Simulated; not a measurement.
# LiH2+ (singlet): one geometry, many settings at scale of all distances = 1.763

What do other methods and options give for LiH2+ (singlet) at this geometry, and how long do they take?

Method: the settings change from run to run; program: unnamed code, Gaussian basis.

22 further runs of the same task are left out: 19 that didn't finish, 3 set aside as unsound or not needed. Runs told in other sessions of the task aren't counted.

## (1) What is computed

The geometry derives from a PBE0/def2-TZVP stationary point (not a proven minimum). All distances are scaled together.

3 atoms, charge 1, spin multiplicity 1.

Atoms are counted from 1 here; the program's logs count them from 0.

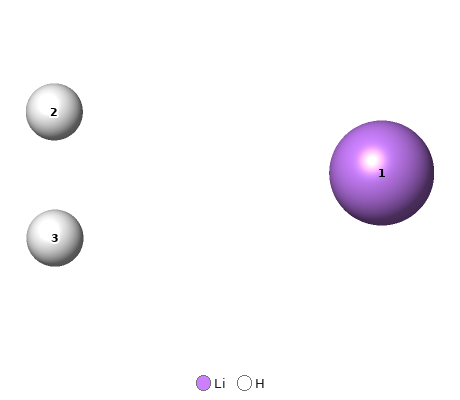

The structure; lithium purple, hydrogen white; atoms are numbered from 1 in the order of the file.

## (2) CASCI(4,7)/6-31G

Contents of in.yaml:

```yaml
crystal:
  periodic: [false, false, false]
  atoms:
    - {symbol: Li, position_ang: [0.000000, 0.000000, -0.775247]}
    - {symbol: H, position_ang: [0.000000, 0.664857, 2.669301]}
    - {symbol: H, position_ang: [0.000000, -0.664857, 2.669301]}
basis:
  gaussian: {orbitals: 6-31G}
total_charge: 1
correlation: {active_space: {window: {electrons: 4, orbitals: 7}, fixed_orbitals: true, states: [{multiplicity: 1, weights: [1, 1, 1]}], root: 0}}
```

Command:

```sh
> dft run in.yaml --threads 1 --pin off --events-out ev --progress --plain --max-ram 2393MiB
```

Output:

```text
Functional definition: HF
  name "HF"
  cite "Fock, Z. Phys. 61, 126 (1930) doi:10.1007/BF01340294"
  parent pbe
  exchange = exact_x
  correlation = 0
271 factors; integrals over basis functions are off by at most 1.7e-7 eV
mean field evaluation 1: about -225.0019 eV, gradient 2.2e0 eV
mean field evaluation 2: about -225.0008 eV, gradient 2.3e0 eV
mean field evaluation 4: about -225.0341 eV, gradient 6.7e-2 eV
mean field evaluation 8: about -225.0341 eV, gradient 1.7e-6 eV
mean field -225.03409693 eV, -8.2698505287 hartree, gradient 2.1e-6 eV, S^2 0.000000; 0 other end points of the search recorded, 0 dependent functions left out
reference -225.03409693 eV, -8.2698505287 hartree; 2, 2 occupied and 11, 11 virtual orbitals, 271 factors
state -225.81611804 eV, -8.2985892743 hartree
state -217.66996434 eV, -7.9992236475 hartree
state -215.58444376 eV, -7.9225821797 hartree
Total energy: -225.81611804 eV, -8.2985892743 hartree
```

Wall time 0.09 s (1 thread of Intel Xeon at 2.60GHz, shared host).

From the report: 133 determinants; active occupations (of the averaged states) 2.00, 1.30, 0.34, 0.33, 0.03, 0.00, 0.00.

## (3) BCCD(T) on RHF/cc-pVTZ

Contents of in.yaml:

```yaml
crystal:
  periodic: [false, false, false]
  atoms:
    - {symbol: Li, position_ang: [0.000000, 0.000000, -0.775247]}
    - {symbol: H, position_ang: [0.000000, 0.664857, 2.669301]}
    - {symbol: H, position_ang: [0.000000, -0.664857, 2.669301]}
basis:
  gaussian: {orbitals: cc-pVTZ}
total_charge: 1
magnetization: {spin_polarized: false}
correlation: {method: bccd_t, electrons: all}
scf: {lower_state_search: light}
```

Launched as before.

Output:

```text
Functional definition: HF
  name "HF"
  cite "Fock, Z. Phys. 61, 126 (1930) doi:10.1007/BF01340294"
  parent pbe
  exchange = exact_x
  correlation = 0
305 factors; integrals over basis functions are off by at most 1.5e-3 eV
mean field evaluation 1: about -225.2229 eV, gradient 2.7e0 eV
mean field evaluation 2: about -225.2187 eV, gradient 2.7e0 eV
mean field evaluation 4: about -225.2598 eV, gradient 9.0e-2 eV
mean field evaluation 8: about -225.2598 eV, gradient 7.3e-7 eV
mean field -225.25979167 eV, -8.2781446574 hartree, gradient 6.0e-6 eV, S^2 0.000000; 0 other end points of the search recorded, 0 dependent functions left out; unrestricted orbitals would lower it
mean field evaluation 16: about -225.3033 eV, gradient 1.9e0 eV
reference -225.25979167 eV, -8.2781446574 hartree; 2, 2 occupied and 56, 56 virtual orbitals, 305 factors
second order -1.29029475 eV of doubles, -0.00000000 eV of singles
cycle   1  -1.57057895 eV  change   -2.8e-1 eV  update   5.7e-2
cycle   2  -1.80051304 eV  change   -2.3e-1 eV  update   3.0e-2
cycle   3  -1.79728536 eV  change    3.2e-3 eV  update   4.5e-3
cycle   4  -1.79933724 eV  change   -2.1e-3 eV  update   1.0e-3
cycle   5  -1.79943773 eV  change   -1.0e-4 eV  update   2.7e-4
cycle   6  -1.79930692 eV  change    1.3e-4 eV  update   9.8e-5
cycle   7  -1.79927390 eV  change    3.3e-5 eV  update   2.1e-5
cycle   8  -1.79927439 eV  change   -4.9e-7 eV  update   6.8e-6
cycle   9  -1.79927719 eV  change   -2.8e-6 eV  update   1.1e-6
perturbative correction -0.00003470 eV, -0.0000012752 hartree
Total energy: -227.05910356 eV, -8.3442681498 hartree
```

It took 0.51 s on 1 thread of Intel Xeon at 2.60GHz, shared host.

From the report: correlation -1.7993 eV; largest double amplitude 0.14.

## (4) CISDTQ/STO-3G

Contents of in.yaml:

```yaml
crystal:
  periodic: [false, false, false]
  atoms:
    - {symbol: Li, position_ang: [0.000000, 0.000000, -0.775247]}
    - {symbol: H, position_ang: [0.000000, 0.664857, 2.669301]}
    - {symbol: H, position_ang: [0.000000, -0.664857, 2.669301]}
basis:
  gaussian: {orbitals: STO-3G}
total_charge: 1
correlation: {active_space: {ras: {orbitals: [1, 0, 5], electrons: 2, max_holes: 4, max_particles: 4}, fixed_orbitals: true}}
scf: {lower_state_search: off}
output: {forces: true}
```

Same command.

Output:

```text
Functional definition: HF
  name "HF"
  cite "Fock, Z. Phys. 61, 126 (1930) doi:10.1007/BF01340294"
  parent pbe
  exchange = exact_x
  correlation = 0
these checks for a lower state are left out or cut short: starts, cluster_reference, orbital_swaps, neighbouring_geometries, increment
79 factors; integrals over basis functions are off by at most 5.1e-4 eV
mean field evaluation 1: about -220.6591 eV, gradient 2.2e0 eV
mean field evaluation 2: about -220.6330 eV, gradient 2.2e0 eV
mean field evaluation 4: about -220.7023 eV, gradient 4.4e-2 eV
mean field evaluation 8: about -220.7019 eV, gradient 3.9e-7 eV
mean field -220.70186853 eV, -8.1106440715 hartree, gradient 1.2e-6 eV, S^2 0.000000; 0 other end points of the search recorded, 0 dependent functions left out
reference -220.70186853 eV, -8.1106440715 hartree; 2, 2 occupied and 5, 5 virtual orbitals, 79 factors
state -222.35300742 eV, -8.1713223063 hartree
the calculation of the forces begins
Total energy: -222.35300742 eV, -8.1713223063 hartree
Atom 0 at     0.000000     0.000000    -0.775247 Å, force    -0.000000    -0.000000     0.313558 eV/Å
Atom 1 at     0.000000     0.664857     2.669301 Å, force    -0.000000    -5.303309    -0.156779 eV/Å
Atom 2 at     0.000000    -0.664857     2.669301 Å, force     0.000000     5.303309    -0.156779 eV/Å
Dipole moment:    -0.000000    -0.000000    -1.290358 e Å
Checks for a lower state left out: starts, cluster_reference, orbital_swaps, neighbouring_geometries, increment
```

Wall time 0.06 s (1 thread of Intel Xeon at 2.60GHz, shared host).

From the report: 14 determinants.

## (5) CCSDT(Q) on UHF/STO-3G

in.yaml, as its differences from that of step 4:

```diff
@@ -9,4 +9,4 @@
 total_charge: 1
-correlation: {active_space: {ras: {orbitals: [1, 0, 5], electrons: 2, max_holes: 4, max_particles: 4}, fixed_orbitals: true}}
-scf: {lower_state_search: off}
+magnetization: {spin_polarized: true, initial_magnetization: 0}
+correlation: {method: ccsdt_q, electrons: valence}
 output: {forces: true}
```

The command is unchanged.

Output:

```text
Functional definition: HF
  name "HF"
  cite "Fock, Z. Phys. 61, 126 (1930) doi:10.1007/BF01340294"
  parent pbe
  exchange = exact_x
  correlation = 0
92 factors; integrals over basis functions are off by at most 2.6e-8 eV
mean field evaluation 1: about -220.6591 eV, gradient 1.5e0 eV
mean field evaluation 2: about -220.6330 eV, gradient 1.5e0 eV
mean field evaluation 4: about -220.7023 eV, gradient 3.1e-2 eV
mean field evaluation 8: about -220.7019 eV, gradient 2.3e-7 eV
mean field evaluation 16: about -220.9893 eV, gradient 3.7e-3 eV
mean field evaluation 32: about -220.6591 eV, gradient 1.5e0 eV
mean field -220.98927966 eV, -8.1212062357 hartree, gradient 1.5e-6 eV, S^2 0.400275; 5 other end points of the search recorded, 0 dependent functions left out
determinant -220.98927966 eV, -8.1212062357 hartree, with singles and doubles -222.40289194 eV, -8.1731555288 hartree
determinant -220.70186512 eV, -8.1106439459 hartree, with singles and doubles -222.35919844 eV, -8.1715498220 hartree
reference -220.98927966 eV, -8.1212062357 hartree; 2, 2 occupied and 5, 5 virtual orbitals, 92 factors
second order -0.28891243 eV of doubles, -0.00000000 eV of singles
cycle   1  -0.46967295 eV  change   -1.8e-1 eV  update   6.1e-2
cycle   2  -0.73196122 eV  change   -2.6e-1 eV  update   5.5e-2
cycle   3  -1.39824533 eV  change   -6.7e-1 eV  update   4.5e-2
cycle   4  -1.33668726 eV  change    6.2e-2 eV  update   1.0e-2
cycle   5  -1.38403512 eV  change   -4.7e-2 eV  update   2.4e-3
cycle   6  -1.36876849 eV  change    1.5e-2 eV  update   1.3e-3
cycle   7  -1.37039668 eV  change   -1.6e-3 eV  update   4.1e-4
cycle   8  -1.36819710 eV  change    2.2e-3 eV  update   8.9e-5
cycle   9  -1.36913825 eV  change   -9.4e-4 eV  update   1.0e-4
cycle  10  -1.36928083 eV  change   -1.4e-4 eV  update   3.3e-5
cycle  11  -1.36952505 eV  change   -2.4e-4 eV  update   2.2e-5
cycle  12  -1.36954706 eV  change   -2.2e-5 eV  update   2.1e-6
cycle  13  -1.36954815 eV  change   -1.1e-6 eV  update   7.1e-8
cycle  14  -1.36954775 eV  change    4.0e-7 eV  update   4.7e-8
cycle  15  -1.36954750 eV  change    2.5e-7 eV  update   5.8e-8
cycle  16  -1.36954753 eV  change   -2.9e-8 eV  update   1.4e-8
perturbative correction 0.00000090 eV, 0.0000000331 hartree
the calculation of the forces begins
Total energy: -222.35882629 eV, -8.1715361461 hartree
Atom 0 at     0.000000     0.000000    -0.775247 Å, force    -0.000000    -0.000000     0.313921 eV/Å
Atom 1 at     0.000000     0.664857     2.669301 Å, force     0.000000    -5.303174    -0.156960 eV/Å
Atom 2 at     0.000000    -0.664857     2.669301 Å, force     0.000000     5.303174    -0.156960 eV/Å
Dipole moment:     0.000000     0.000000    -1.290289 e Å
```

It took 1.4 s on 1 thread of Intel Xeon at 2.60GHz, shared host.

From the report: ⟨S²⟩ of the determinant 0.400 (pure singlet: 0.00); correlation -1.3695 eV; T1 0.122; largest double amplitude 0.33.

## (6) CASSCF(2,2)/STO-3G

in.yaml, as its differences from that of step 5:

```diff
@@ -9,4 +9,4 @@
 total_charge: 1
-magnetization: {spin_polarized: true, initial_magnetization: 0}
-correlation: {method: ccsdt_q, electrons: valence}
+hamiltonian: {pseudopotentials: {relativity: none}}
+correlation: {active_space: {window: {electrons: 2, orbitals: 2}}}
 output: {forces: true}
```

Same command.

Output:

```text
Functional definition: HF
  name "HF"
  cite "Fock, Z. Phys. 61, 126 (1930) doi:10.1007/BF01340294"
  parent pbe
  exchange = exact_x
  correlation = 0
79 factors; integrals over basis functions are off by at most 5.1e-4 eV
mean field evaluation 1: about -220.6591 eV, gradient 2.2e0 eV
mean field evaluation 2: about -220.6330 eV, gradient 2.2e0 eV
mean field evaluation 4: about -220.7023 eV, gradient 4.4e-2 eV
mean field evaluation 8: about -220.7019 eV, gradient 3.9e-7 eV
mean field -220.70186853 eV, -8.1106440715 hartree, gradient 1.2e-6 eV, S^2 0.000000; 0 other end points of the search recorded, 0 dependent functions left out
reference -220.70186853 eV, -8.1106440715 hartree; 2, 2 occupied and 5, 5 virtual orbitals, 79 factors
state -222.34933842 eV, -8.1711874733 hartree
the calculation of the forces begins
Total energy: -222.34933842 eV, -8.1711874733 hartree
Atom 0 at     0.000000     0.000000    -0.775247 Å, force    -0.000000    -0.000000     0.301338 eV/Å
Atom 1 at     0.000000     0.664857     2.669301 Å, force     0.000000    -5.306750    -0.150669 eV/Å
Atom 2 at     0.000000    -0.664857     2.669301 Å, force     0.000000     5.306750    -0.150669 eV/Å
Dipole moment:    -0.000000     0.000000    -1.294367 e Å
```

It took 0.09 s on 1 thread of Intel Xeon at 2.60GHz, shared host.

From the report: 4 determinants; active occupations 1.85, 0.15.

(Continued in part 2 of 2.)
